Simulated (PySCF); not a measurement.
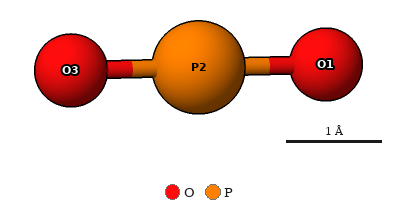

Figure 1. The input geometry (ball-and-stick view, seen at a tilt; atoms are numbered from 1 in the order of the input). Bond lengths as drawn: O–P 1.41 Å.

## Run report: PO$_{2}$ (charge +2), excited-state calculation (part 1 of 2)

- system: PO$_{2}$, charge +2, multiplicity 2
- method: TDA (PBE)/def2-SVPD, UKS, SS(V)PE solvent water (PySCF 2.14.0)

The geometry is that of the parent species in another charge or spin state. The geometry comes from this level: GFN2-xTB.

Output
```
PySCF version 2.14.0

[INPUT] num. atoms = 3
[INPUT] num. electrons = 29
[INPUT] charge = 2
[INPUT] spin (= nelec alpha-beta = 2S) = 1
[INPUT] symmetry False subgroup None
[INPUT] Mole.unit = angstrom
[INPUT] Symbol           X                Y                Z      unit          X                Y                Z       unit  Magmom
[INPUT]  1 O      0.792290000000   1.025900000000   0.548180000000 AA    1.497211111232   1.938670031191   1.035910066964 Bohr   0.0
[INPUT]  2 P      0.000230000000  -0.000210000000   0.000340000000 AA    0.000434637009  -0.000396842486   0.000642506882 Bohr   0.0
[INPUT]  3 O     -0.792520000000  -1.025690000000  -0.548520000000 AA   -1.497645748240  -1.938273188705  -1.036552573846 Bohr   0.0

nuclear repulsion = 102.269077003964
number of shells = 28
number of NR pGTOs = 108
number of NR cGTOs = 70
basis = def2-svpd
ecp = {}

******** <class 'pyscf.solvent._attach_solvent.PCMDFUKS'> ********
method = PCMDFUKS
initial guess = minao
damping factor = 0
level_shift factor = 0
DIIS = <class 'pyscf.scf.diis.CDIIS'>
diis_start_cycle = 1
diis_space = 8
diis_damp = 0
SCF conv_tol = 1e-09
SCF conv_tol_grad = None
SCF max_cycles = 50
direct_scf = False
number electrons alpha = 15  beta = 14
XC library pyscf.dft.libxc version 7.0.0
    S. Lehtola, C. Steigemann, M. J.T. Oliveira, and M. A.L. Marques.,  SoftwareX 7, 1–5 (2018)
XC functionals = pbe
    J. P. Perdew, K. Burke, and M. Ernzerhof.,  Phys. Rev. Lett. 77, 3865 (1996)
    J. P. Perdew, K. Burke, and M. Ernzerhof.,  Phys. Rev. Lett. 78, 1396 (1997)
    J. P. Perdew, K. Burke, and M. Ernzerhof.,  Phys. Rev. Lett. 77, 3865 (1996)
    J. P. Perdew, K. Burke, and M. Ernzerhof.,  Phys. Rev. Lett. 78, 1396 (1997)
radial grids:
    Treutler-Ahlrichs [JCP 102, 346 (1995); DOI:10.1063/1.469408] (M4) radial grids

becke partition: Becke, JCP 88, 2547 (1988); DOI:10.1063/1.454033
pruning grids: <function nwchem_prune>
grids dens level: 3
symmetrized grids: False
atomic radii adjust function: <function treutler_atomic_radii_adjust>
small_rho_cutoff = 0
******** <class 'pyscf.solvent.pcm.PCM'> (In testing) ********

WARN: PCM is an experimental feature. It is still in testing.
Features and APIs may be changed in the future.

lebedev_order = 29 (302 grids per sphere)
eps = 78.3553
frozen = False
Set gradient conv threshold to 3.16228e-05
tot grids = 47344
PCM E_diel = -0.000185299137835199
Solvent Energy = -0.000185299137835199
init E= -491.893025471683
  alpha nocc = 15  HOMO = -0.444866337595392  LUMO = -0.208787983634338

WARN: beta  nocc = 14  HOMO -0.444867726449027 >= LUMO -0.444866337595392

WARN: HOMO -0.444866337595392 >= LUMO -0.444866337595392

PCM E_diel = -0.478171104834103
Solvent Energy = -0.478171104834103
cycle= 1 E= -490.333915551967  delta_E= 1.56  |g|= 0.513  |ddm|= 1.76
  alpha nocc = 15  HOMO = -0.541971306057273  LUMO = -0.410678157268248
  beta  nocc = 14  HOMO = -0.531587171362827  LUMO = -0.526284714752761
  HOMO = -0.531587171363  LUMO = -0.526284714753  gap/eV = 0.14429
PCM E_diel = -0.416519208603814
Solvent Energy = -0.416519208603814
cycle= 2 E= -489.648545135439  delta_E= 0.685  |g|= 1.37  |ddm|= 2.83
  alpha nocc = 15  HOMO = -0.617815807345532  LUMO = -0.416626777440418
  beta  nocc = 14  HOMO = -0.606158808484272  LUMO = -0.597204270746916
  HOMO = -0.606158808484  LUMO = -0.597204270747  gap/eV = 0.24367
PCM E_diel = -0.439426104066867
Solvent Energy = -0.439426104066867
cycle= 3 E= -490.481746027264  delta_E= -0.833  |g|= 0.0917  |ddm|= 1.82
  alpha nocc = 15  HOMO = -0.584171251290614  LUMO = -0.387130626513785
  beta  nocc = 14  HOMO = -0.571632662130085  LUMO = -0.560967211601879
  HOMO = -0.57163266213  LUMO = -0.560967211602  gap/eV = 0.29022
PCM E_diel = -0.439601168716943
Solvent Energy = -0.439601168716943
cycle= 4 E= -490.482923982424  delta_E= -0.00118  |g|= 0.0699  |ddm|= 0.172
  alpha nocc = 15  HOMO = -0.584339362353754  LUMO = -0.388219120144159
  beta  nocc = 14  HOMO = -0.571530614339404  LUMO = -0.560449999529819
  HOMO = -0.571530614339  LUMO = -0.56044999953  gap/eV = 0.30152
PCM E_diel = -0.440444667929018
Solvent Energy = -0.440444667929018
cycle= 5 E= -490.477603629586  delta_E= 0.00532  |g|= 0.127  |ddm|= 0.139
  alpha nocc = 15  HOMO = -0.587112148199918  LUMO = -0.390647224424408
  beta  nocc = 14  HOMO = -0.573593285429954  LUMO = -0.561587813404559
  HOMO = -0.57359328543  LUMO = -0.561587813405  gap/eV = 0.32669
PCM E_diel = -0.43909662025821
Solvent Energy = -0.43909662025821
cycle= 6 E= -490.485227359616  delta_E= -0.00762  |g|= 0.00452  |ddm|= 0.0916
  alpha nocc = 15  HOMO = -0.587544198207329  LUMO = -0.390952936002041
  beta  nocc = 14  HOMO = -0.573512063587367  LUMO = -0.561325575588631
  HOMO = -0.573512063587  LUMO = -0.561325575589  gap/eV = 0.33161
PCM E_diel = -0.439275801520509
Solvent Energy = -0.439275801520509
cycle= 7 E= -490.485244256215  delta_E= -1.69e-05  |g|= 0.000817  |ddm|= 0.00777
  alpha nocc = 15  HOMO = -0.587683100997308  LUMO = -0.391056266659839
  beta  nocc = 14  HOMO = -0.573375316190746  LUMO = -0.561087698856479
  HOMO = -0.573375316191  LUMO = -0.561087698856  gap/eV = 0.33436
PCM E_diel = -0.439289131168669
Solvent Energy = -0.439289131168669
cycle= 8 E= -490.485245840535  delta_E= -1.58e-06  |g|= 0.000357  |ddm|= 0.00382
  alpha nocc = 15  HOMO = -0.587701520580321  LUMO = -0.391097554172473
  beta  nocc = 14  HOMO = -0.573321622835056  LUMO = -0.561023402859812
  HOMO = -0.573321622835  LUMO = -0.56102340286  gap/eV = 0.33465
PCM E_diel = -0.439275183188093
Solvent Energy = -0.439275183188093
cycle= 9 E= -490.485246004254  delta_E= -1.64e-07  |g|= 0.000109  |ddm|= 0.00154
  alpha nocc = 15  HOMO = -0.587711091151092  LUMO = -0.391104742577645
  beta  nocc = 14  HOMO = -0.573321559410081  LUMO = -0.561029189450655
  HOMO = -0.57332155941  LUMO = -0.561029189451  gap/eV = 0.33449
PCM E_diel = -0.439275341798115
Solvent Energy = -0.439275341798115
cycle= 10 E= -490.485246054858  delta_E= -5.06e-08  |g|= 0.000105  |ddm|= 0.00107
  alpha nocc = 15  HOMO = -0.587711981561087  LUMO = -0.391104701705651
  beta  nocc = 14  HOMO = -0.573321105053483  LUMO = -0.561029713446841
  HOMO = -0.573321105053  LUMO = -0.561029713447  gap/eV = 0.33447
PCM E_diel = -0.439275659645724
Solvent Energy = -0.439275659645724
cycle= 11 E= -490.485246095575  delta_E= -4.07e-08  |g|= 0.000105  |ddm|= 0.000876
  alpha nocc = 15  HOMO = -0.587712365713616  LUMO = -0.391104812076303
  beta  nocc = 14  HOMO = -0.57332064784894  LUMO = -0.561029975334228
  HOMO = -0.573320647849  LUMO = -0.561029975334  gap/eV = 0.33445
PCM E_diel = -0.439275701788632
Solvent Energy = -0.439275701788632
cycle= 12 E= -490.485246166039  delta_E= -7.05e-08  |g|= 0.000104  |ddm|= 0.00152
  alpha nocc = 15  HOMO = -0.587649296640389  LUMO = -0.391108377158854
  beta  nocc = 14  HOMO = -0.573345026760487  LUMO = -0.561010378624053
  HOMO = -0.57334502676  LUMO = -0.561010378624  gap/eV = 0.33564
PCM E_diel = -0.439276240844098
Solvent Energy = -0.439276240844098
cycle= 13 E= -490.485247796773  delta_E= -1.63e-06  |g|= 0.000169  |ddm|= 0.0368
  alpha nocc = 15  HOMO = -0.587663876465742  LUMO = -0.391106798603448
  beta  nocc = 14  HOMO = -0.573339843265789  LUMO = -0.561013814573788
  HOMO = -0.573339843266  LUMO = -0.561013814574  gap/eV = 0.33541
PCM E_diel = -0.439276690684401
Solvent Energy = -0.439276690684401
cycle= 14 E= -490.485247732121  delta_E= 6.47e-08  |g|= 0.00015  |ddm|= 0.0016
  alpha nocc = 15  HOMO = -0.587629506526032  LUMO = -0.391108442925436
  beta  nocc = 14  HOMO = -0.573351456893589  LUMO = -0.561002046280187
  HOMO = -0.573351456894  LUMO = -0.56100204628  gap/eV = 0.33604
PCM E_diel = -0.439276420197638
Solvent Energy = -0.439276420197638
cycle= 15 E= -490.48524814879  delta_E= -4.17e-07  |g|= 0.000204  |ddm|= 0.0101
  alpha nocc = 15  HOMO = -0.587884199306909  LUMO = -0.391114066677707
  beta  nocc = 14  HOMO = -0.573272598367849  LUMO = -0.561084827829584
  HOMO = -0.573272598368  LUMO = -0.56108482783  gap/eV = 0.33165
PCM E_diel = -0.439274403901152
Solvent Energy = -0.439274403901152
cycle= 16 E= -490.485246203363  delta_E= 1.95e-06  |g|= 0.000362  |ddm|= 0.0427
  alpha nocc = 15  HOMO = -0.587871433031396  LUMO = -0.391110227835528
  beta  nocc = 14  HOMO = -0.573277964139924  LUMO = -0.561076148218735
  HOMO = -0.57327796414  LUMO = -0.561076148219  gap/eV = 0.33203
PCM E_diel = -0.439280059319042
Solvent Energy = -0.439280059319042
cycle= 17 E= -490.485248444571  delta_E= -2.24e-06  |g|= 0.000328  |ddm|= 0.0508
  alpha nocc = 15  HOMO = -0.587821820324103  LUMO = -0.391108703351307
  beta  nocc = 14  HOMO = -0.573290224852872  LUMO = -0.561056307321489
  HOMO = -0.573290224853  LUMO = -0.561056307321  gap/eV = 0.33290
PCM E_diel = -0.439280432768627
Solvent Energy = -0.439280432768627
cycle= 18 E= -490.485249265056  delta_E= -8.2e-07  |g|= 0.000234  |ddm|= 0.0194
  alpha nocc = 15  HOMO = -0.587735229529406  LUMO = -0.391104900208441
  beta  nocc = 14  HOMO = -0.573313003140764  LUMO = -0.56103429915156
  HOMO = -0.573313003141  LUMO = -0.561034299152  gap/eV = 0.33412
PCM E_diel = -0.439277280041384
Solvent Energy = -0.439277280041384
cycle= 19 E= -490.485246334488  delta_E= 2.93e-06  |g|= 0.000133  |ddm|= 0.069
  alpha nocc = 15  HOMO = -0.586380993144159  LUMO = -0.39111140138065
  beta  nocc = 14  HOMO = -0.573739028145691  LUMO = -0.56061963056111
  HOMO = -0.573739028146  LUMO = -0.560619630561  gap/eV = 0.35700
PCM E_diel = -0.439267023861099
Solvent Energy = -0.439267023861099
cycle= 20 E= -490.485235172489  delta_E= 1.12e-05  |g|= 0.00275  |ddm|= 0.124
  alpha nocc = 15  HOMO = -0.58751576299473  LUMO = -0.391104645921582
  beta  nocc = 14  HOMO = -0.573385775510937  LUMO = -0.560961441254515
  HOMO = -0.573385775511  LUMO = -0.560961441255  gap/eV = 0.33808
PCM E_diel = -0.439278881210339
Solvent Energy = -0.439278881210339
cycle= 21 E= -490.485249565939  delta_E= -1.44e-05  |g|= 0.000426  |ddm|= 0.201
  alpha nocc = 15  HOMO = -0.587658504304089  LUMO = -0.39110395722434
  beta  nocc = 14  HOMO = -0.573339910455918  LUMO = -0.5610065845524
  HOMO = -0.573339910456  LUMO = -0.561006584552  gap/eV = 0.33561
PCM E_diel = -0.439278909160103
Solvent Energy = -0.439278909160103
cycle= 22 E= -490.485249401119  delta_E= 1.65e-07  |g|= 0.000162  |ddm|= 0.00685
  alpha nocc = 15  HOMO = -0.58757872697904  LUMO = -0.39110422918396
  beta  nocc = 14  HOMO = -0.57336688504853  LUMO = -0.560981867588119
  HOMO = -0.573366885049  LUMO = -0.560981867588  gap/eV = 0.33701
PCM E_diel = -0.43927924509754
Solvent Energy = -0.43927924509754
cycle= 23 E= -490.485249816242  delta_E= -4.15e-07  |g|= 0.000303  |ddm|= 0.0118
  alpha nocc = 15  HOMO = -0.587286727260934  LUMO = -0.391104596985628
  beta  nocc = 14  HOMO = -0.57346076317749  LUMO = -0.560887255271718
  HOMO = -0.573460763177  LUMO = -0.560887255272  gap/eV = 0.34214
PCM E_diel = -0.439280120824938
Solvent Energy = -0.439280120824938
cycle= 24 E= -490.485250918897  delta_E= -1.1e-06  |g|= 0.000892  |ddm|= 0.0437
  alpha nocc = 15  HOMO = -0.587485932159551  LUMO = -0.391103654277681
  beta  nocc = 14  HOMO = -0.573396875595127  LUMO = -0.560949946494184
  HOMO = -0.573396875595  LUMO = -0.560949946494  gap/eV = 0.33870
PCM E_diel = -0.439280489828142
Solvent Energy = -0.439280489828142
cycle= 25 E= -490.485251079671  delta_E= -1.61e-07  |g|= 0.000485  |ddm|= 0.00611
  alpha nocc = 15  HOMO = -0.587103139229205  LUMO = -0.391103897834118
  beta  nocc = 14  HOMO = -0.573521148639556  LUMO = -0.560826831586427
  HOMO = -0.57352114864  LUMO = -0.560826831586  gap/eV = 0.34543
PCM E_diel = -0.439281726197797
Solvent Energy = -0.439281726197797
cycle= 26 E= -490.48525238073  delta_E= -1.3e-06  |g|= 0.00127  |ddm|= 0.0741
  alpha nocc = 15  HOMO = -0.587425661057389  LUMO = -0.391102856042299
  beta  nocc = 14  HOMO = -0.573418908107567  LUMO = -0.560928249321445
  HOMO = -0.573418908108  LUMO = -0.560928249321  gap/eV = 0.33989
PCM E_diel = -0.439282580656768
Solvent Energy = -0.439282580656768
cycle= 27 E= -490.485253326411  delta_E= -9.46e-07  |g|= 0.000606  |ddm|= 0.00544
  alpha nocc = 15  HOMO = -0.586512845682641  LUMO = -0.391104411579136
  beta  nocc = 14  HOMO = -0.573711207785618  LUMO = -0.560638425460207
```

Cost: the PySCF run behind this (3 atoms in its input) took 29 s of wall time on one thread of Intel Xeon 6975P-C (Granite Rapids). The host was shared with other jobs, which can slow a run.
